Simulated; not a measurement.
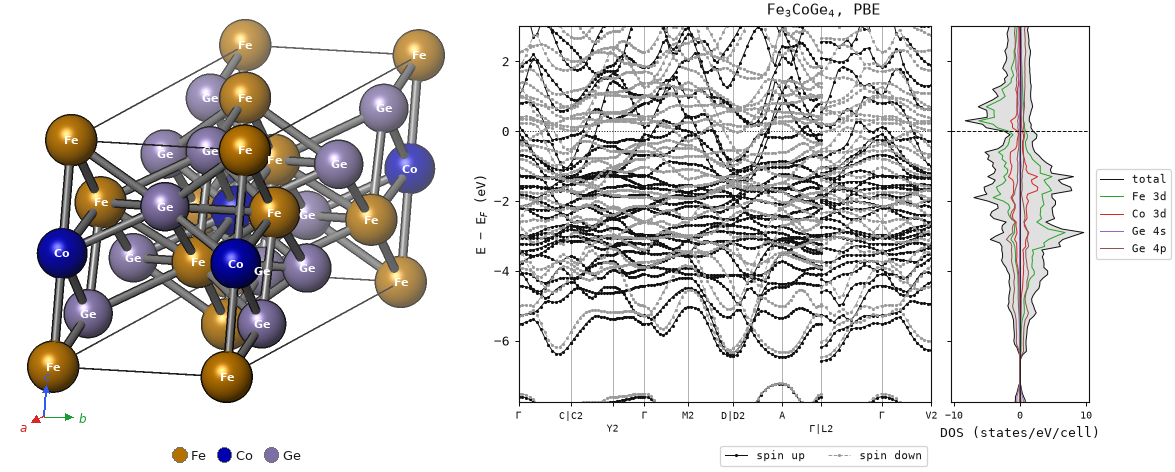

Band structure and density of states, beside the structure. Energies are counted from the Fermi level. The partial curves are projected on Löwdin-orthogonalised atomic shells. Spin-down states are drawn negative.

Structure: Fe$_{3}$CoGe$_{4}$, space group C2/m, 8 atoms in the cell.

DFT PBE, scalar-relativistic, plane waves, PAW, spin-polarised, 10×10×8 k mesh, 420 eV cutoff, Gaussian smearing of 0.1 eV.

### Is there a gap at the Fermi level?

A metal: bands cross the Fermi level along this path.

### What do the unequal spin channels mean for the moment?

The two spin channels differ: the cell has a net moment of 6.1 μB, with spin up in the majority.

The structure is an invented one, so it need not be a known or stable phase.

A run of the calculation behind this (8 atoms in its input, 3 SCF iterations) needed 4.1 min of wall time on 4 threads of Arm Neoverse V2, with a peak memory of 3 GiB. The host was shared, and the program was a development build.
